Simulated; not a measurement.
# FH3O4W: one molecule under many settings, part 2 of 2

Gaussian basis; the settings change from run to run. The steps go on from the part before.

### 6 SPW92/def2-TZVP

Set apart from the defaults: the search for lower states set to off.

in.yaml reads:

```yaml
crystal:
  periodic: [false, false, false]
  atoms:
    - {symbol: O, position_ang: [0.192927, -0.699561, 1.743200]}
    - {symbol: W, position_ang: [0.032451, -0.073172, 0.186359]}
    - {symbol: O, position_ang: [1.624804, -0.425159, -0.772810]}
    - {symbol: O, position_ang: [-0.856209, -1.428470, -0.739094]}
    - {symbol: O, position_ang: [-1.513375, 1.016181, 0.130382]}
    - {symbol: F, position_ang: [0.879399, 1.639191, 0.396142]}
    - {symbol: H, position_ang: [2.313469, 0.243738, -0.808859]}
    - {symbol: H, position_ang: [-1.154432, -2.282415, -0.420553]}
    - {symbol: H, position_ang: [-1.430533, 1.963366, 0.268033]}
basis:
  gaussian: {orbitals: def2-TZVP}
hamiltonian: {xc: {name: SPW92}}
scf: {lower_state_search: off}
output: {forces: true}
```

On the command line:

```
> dft run in.yaml --threads 4 --pin off --events-out ev --progress --plain --max-ram 11315MiB
```

What it wrote, cut to the lines that bear on the results:

```text
Functional definition: SPW92
  name "SPW92"
  cite "Dirac, Proc. Camb. Phil. Soc. 26, 376 (1930) doi:10.1017/S0305004100016108"
  cite "Slater, Phys. Rev. 81, 385 (1951) doi:10.1103/PhysRev.81.385"
  cite "Perdew & Wang, Phys. Rev. B 45, 13244 (1992) doi:10.1103/PhysRevB.45.13244"
[...]
1216 factors; their error is unknown
[...]
mean field -12713.30572665 eV, -467.2053680663 hartree, gradient 6.5e-6 eV, S^2 0.000000; 0 other end points of the search recorded, 0 dependent functions left out
[...]
reference -12713.30576264 eV, -467.2053693887 hartree; 29, 29 occupied and 184, 184 virtual orbitals, 1216 factors
Total energy: -12713.30576264 eV, -467.2053693887 hartree
Atom 0 at     0.192927    -0.699561     1.743200 Å, force     0.087646    -0.311842     0.800483 eV/Å
Atom 1 at     0.032451    -0.073172     0.186359 Å, force    -0.094480     0.381116    -0.931437 eV/Å
Atom 2 at     1.624804    -0.425159    -0.772810 Å, force    -0.503407    -0.430638     0.109335 eV/Å
Atom 3 at    -0.856209    -1.428470    -0.739094 Å, force     0.213525     0.569158    -0.162552 eV/Å
Atom 4 at    -1.513375     1.016181     0.130382 Å, force     0.018477    -0.670779    -0.040384 eV/Å
Atom 5 at     0.879399     1.639191     0.396142 Å, force    -0.047446    -0.092583    -0.017272 eV/Å
Atom 6 at     2.313469     0.243738    -0.808859 Å, force     0.495956     0.477307    -0.036524 eV/Å
Atom 7 at    -1.154432    -2.282415    -0.420553 Å, force    -0.221970    -0.603245     0.187580 eV/Å
Atom 8 at    -1.430533     1.963366     0.268033 Å, force     0.051699     0.681507     0.090772 eV/Å
Dipole moment:    -0.083928    -0.038680    -0.231823 e Å
Checks for a lower state left out: stability, starts, cluster_reference, orbital_swaps, neighbouring_geometries, increment
```

It took 1.1 s on 4 threads of Intel Xeon Platinum 8488C, shared host; peak memory 0.26 GiB.

Largest force 1.011 eV/Å, dipole 1.20 D.

### 7 wB97/x2c-TZVPPall

Options: high accuracy.

in.yaml: that of step 6 with these lines changed.

```diff
@@ -13,5 +13,5 @@
 basis:
-  gaussian: {orbitals: def2-TZVP}
-hamiltonian: {xc: {name: SPW92}}
-scf: {lower_state_search: off}
+  gaussian: {orbitals: x2c-TZVPPall}
+hamiltonian: {xc: {name: wB97}}
+accuracy: high
 output: {forces: true}
```

Launched as before.

What it wrote, cut to the lines that bear on the results:

```text
Functional definition: wB97
  name "wB97"
  cite "Chai & Head-Gordon, J. Chem. Phys. 128, 084106 (2008) doi:10.1063/1.2834918"
  cite "Becke, J. Chem. Phys. 107, 8554 (1997) doi:10.1063/1.475007"
[...]
  # The coefficients of nought are those of the uniform gas.
[...]
      + integral(e_c_pw_opposite_spin*poly(b97_u_opposite, 1, cos1, cos2, cos3, cos4))
5082 factors; integrals over basis functions are off by at most 3.5e-8 eV
783 factors; integrals over basis functions are off by at most 2.7e-9 eV
[...]
mean field -450369.77998558 eV, -16550.7841428690 hartree, gradient 6.6e-8 eV, S^2 0.000000; 0 other end points of the search recorded, 0 dependent functions left out
[...]
reference -450369.77998375 eV, -16550.7841428017 hartree; 59, 59 occupied and 235, 235 virtual orbitals, 5082 factors
Total energy: -450369.77998375 eV, -16550.7841428017 hartree
Relativity: scalar
Atom 0 at     0.192927    -0.699561     1.743200 Å, force    -0.079022     0.266670    -0.701229 eV/Å
Atom 1 at     0.032451    -0.073172     0.186359 Å, force     0.044243    -0.414508     0.819294 eV/Å
Atom 2 at     1.624804    -0.425159    -0.772810 Å, force    -0.028174     0.082099    -0.038378 eV/Å
Atom 3 at    -0.856209    -1.428470    -0.739094 Å, force     0.028029     0.031925     0.044924 eV/Å
Atom 4 at    -1.513375     1.016181     0.130382 Å, force     0.057327     0.042118    -0.063087 eV/Å
Atom 5 at     0.879399     1.639191     0.396142 Å, force     0.027677     0.079097    -0.029872 eV/Å
Atom 6 at     2.313469     0.243738    -0.808859 Å, force    -0.062692    -0.075871     0.007608 eV/Å
Atom 7 at    -1.154432    -2.282415    -0.420553 Å, force     0.028886     0.085466    -0.033533 eV/Å
Atom 8 at    -1.430533     1.963366     0.268033 Å, force    -0.016274    -0.096998    -0.005727 eV/Å
Dipole moment:    -0.086311    -0.048014    -0.225138 e Å
```

Wall time 49 s (4 threads of Intel Xeon Platinum 8488C, shared host); peak memory 3.3 GiB.

Largest force 0.919 eV/Å, dipole 1.18 D.

### 8 RPBE/def2-TZVPD

Set apart from the defaults: charge +1, multiplicity 2, atoms shaken by 0.03 Å, finite nuclei, the search for lower states set to light.

in.yaml reads:

```yaml
crystal:
  periodic: [false, false, false]
  atoms:
    - {symbol: O, position_ang: [0.215114, -0.700772, 1.776834]}
    - {symbol: W, position_ang: [0.052298, -0.055264, 0.182504]}
    - {symbol: O, position_ang: [1.634740, -0.421960, -0.814384]}
    - {symbol: O, position_ang: [-0.915733, -1.416023, -0.737978]}
    - {symbol: O, position_ang: [-1.475610, 1.030538, 0.132823]}
    - {symbol: F, position_ang: [0.822738, 1.624171, 0.398264]}
    - {symbol: H, position_ang: [2.317636, 0.218285, -0.784609]}
    - {symbol: H, position_ang: [-1.163877, -2.278455, -0.411474]}
    - {symbol: H, position_ang: [-1.475257, 1.977301, 0.265321]}
basis:
  gaussian: {orbitals: def2-TZVPD, nuclear_model: gaussian}
total_charge: 1
magnetization: {spin_polarized: true, initial_magnetization: 1}
hamiltonian: {xc: {name: RPBE}}
scf: {lower_state_search: light}
output: {forces: true}
```

Launched as before.

What it wrote, cut to the lines that bear on the results:

```text
Functional definition: RPBE
  name "RPBE"
  cite "Hammer, Hansen & Nørskov, Phys. Rev. B 59, 7413 (1999) doi:10.1103/PhysRevB.59.7413"
  cite "Perdew, Burke & Ernzerhof, Phys. Rev. Lett. 77, 3865 (1996) doi:10.1103/PhysRevLett.77.3865"
[...]
1432 factors; their error is unknown
[...]
mean field -12781.56711786 eV, -469.7139279240 hartree, gradient 1.6e-5 eV, S^2 0.758801; 10 other end points of the search recorded, 0 dependent functions left out
[...]
reference -12781.56718464 eV, -469.7139303779 hartree; 29, 28 occupied and 241, 242 virtual orbitals, 1432 factors
Total energy: -12781.56718464 eV, -469.7139303779 hartree
Atom 0 at     0.215114    -0.700772     1.776834 Å, force     0.112536    -0.019226     0.095048 eV/Å
Atom 1 at     0.052298    -0.055264     0.182504 Å, force    -0.649022    -2.485679    -0.206291 eV/Å
Atom 2 at     1.634740    -0.421960    -0.814384 Å, force    -1.668996    -1.129119     0.241093 eV/Å
Atom 3 at    -0.915733    -1.416023    -0.737978 Å, force     0.614669     1.334783    -0.283683 eV/Å
Atom 4 at    -1.475610     1.030538     0.132823 Å, force    -0.644463    -0.516963    -0.105345 eV/Å
Atom 5 at     0.822738     1.624171     0.398264 Å, force     0.862188     1.318646     0.006190 eV/Å
Atom 6 at     2.317636     0.218285    -0.784609 Å, force     2.190149     1.378145    -0.248561 eV/Å
Atom 7 at    -1.163877    -2.278455    -0.411474 Å, force    -0.445447    -1.214176     0.330938 eV/Å
Atom 8 at    -1.475257     1.977301     0.265321 Å, force    -0.371613     1.333590     0.170611 eV/Å
Dipole moment:    -0.102657     0.026859    -0.221648 e Å
```

Wall time 23 s (4 threads of Intel Xeon Platinum 8488C, shared host); peak memory 1.1 GiB.

Largest force 2.600 eV/Å, ⟨S²⟩ 0.759.

### 9 MP2/def2-SVPD

Set apart from the defaults: the search for lower states set to off.

in.yaml reads:

```yaml
crystal:
  periodic: [false, false, false]
  atoms:
    - {symbol: O, position_ang: [0.192927, -0.699561, 1.743200]}
    - {symbol: W, position_ang: [0.032451, -0.073172, 0.186359]}
    - {symbol: O, position_ang: [1.624804, -0.425159, -0.772810]}
    - {symbol: O, position_ang: [-0.856209, -1.428470, -0.739094]}
    - {symbol: O, position_ang: [-1.513375, 1.016181, 0.130382]}
    - {symbol: F, position_ang: [0.879399, 1.639191, 0.396142]}
    - {symbol: H, position_ang: [2.313469, 0.243738, -0.808859]}
    - {symbol: H, position_ang: [-1.154432, -2.282415, -0.420553]}
    - {symbol: H, position_ang: [-1.430533, 1.963366, 0.268033]}
basis:
  gaussian: {orbitals: def2-SVPD}
hamiltonian: {xc: {name: HF}}
correlation: {method: mp2}
scf: {lower_state_search: off}
```

Same command.

What it wrote, cut to the lines that bear on the results:

```text
Functional definition: HF
  name "HF"
  cite "Fock, Z. Phys. 61, 126 (1930) doi:10.1007/BF01340294"
  parent pbe
[...]
1662 factors; integrals over basis functions are off by at most 1.1e-3 eV
[...]
mean field -12704.70608561 eV, -466.8893370872 hartree, gradient 2.9e-6 eV, S^2 0.000000; 0 other end points of the search recorded, 0 dependent functions left out
5 core orbitals not correlated: weight in the atoms' cores, before any rotation towards them, 1.000 or more for the frozen orbitals, at most 0.000 for the correlated occupied ones
reference -12704.70608561 eV, -466.8893370872 hartree; 24, 24 occupied and 145, 145 virtual orbitals, 1662 factors
second order -38.19358216 eV of doubles, -0.00000000 eV of singles
Total energy: -12742.89966777 eV, -468.2929253429 hartree
Checks for a lower state left out: stability, starts, cluster_reference, orbital_swaps, neighbouring_geometries, increment
```

Wall time 1.4 s (4 threads of Intel Xeon Platinum 8488C, shared host); peak memory 0.49 GiB.

### 10 The runs in one table

| level | charge | multiplicity | geometry | functions | energy (eV) | time |
| --- | --- | --- | --- | --- | --- | --- |
| PBE0-DH/x2c-TZVPPall | 1 | 2 | relaxed | 294 | -450269.462 | 2 min |
| wB97X-V/def2-TZVPD | 0 | 1 | shaken | 270 | -12783.780 | 50 s |
| B2PLYP/def2-mTZVPP | 0 | 1 | relaxed | 171 | -12777.655 | 5.5 s |
| SPW92/x2c-TZVPPall | 1 | 2 | shaken, point charge | 294 | -449953.027 | 13 s |
| SPW92/def2-TZVP | 0 | 1 | relaxed | 213 | -12713.306 | 1.1 s |
| wB97/x2c-TZVPPall | 0 | 1 | relaxed | 294 | -450369.780 | 49 s |
| RPBE/def2-TZVPD | 1 | 2 | shaken | 270 | -12781.567 | 23 s |
| MP2/def2-SVPD | 0 | 1 | relaxed | 174 | -12742.900 | 1.4 s |

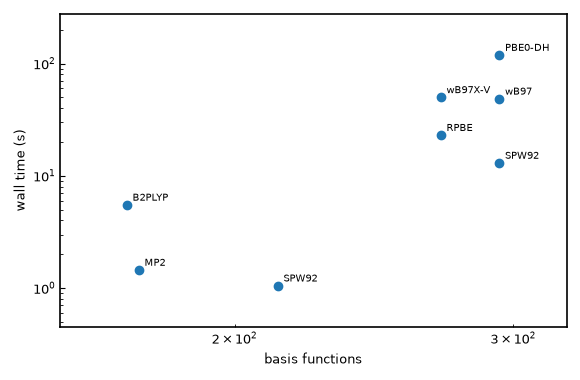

Wall time against the number of basis functions (shared host).

### 11 Summary of results

The summary covers parts 1 to 2.

| quantity | value |
| --- | --- |
| runs | 8 |
| quickest | SPW92/def2-TZVP, 1.1 s |
| slowest | PBE0-DH/x2c-TZVPPall, 2 min |
| spread of total energies, same state and geometry | 437656.5 eV |
| dipole, same state and geometry | 1.06 to 1.20 D |

In words: PBE0-DH/x2c-TZVPPall took 113 times as long as SPW92/def2-TZVP. The jobs differ in tasks and options as well as level. Total energies at one charge and spin differ by 437656 eV between levels, so only differences within one level mean anything. Some of these runs are scalar-relativistic and others not, which shifts the totals of all-electron atoms past neon by several eV an atom and more; core potentials, where a basis has them, take the core out of the total altogether. At the PBE0-D4/def2-TZVP geometry and in the same state, the sound runs without point charges leave forces up to 1.96 eV/Å (B2PLYP/def2-mTZVPP), against 16.7 eV/Å where the atoms were moved. At that geometry and state the dipole changes by 13 % between the lowest and highest value.
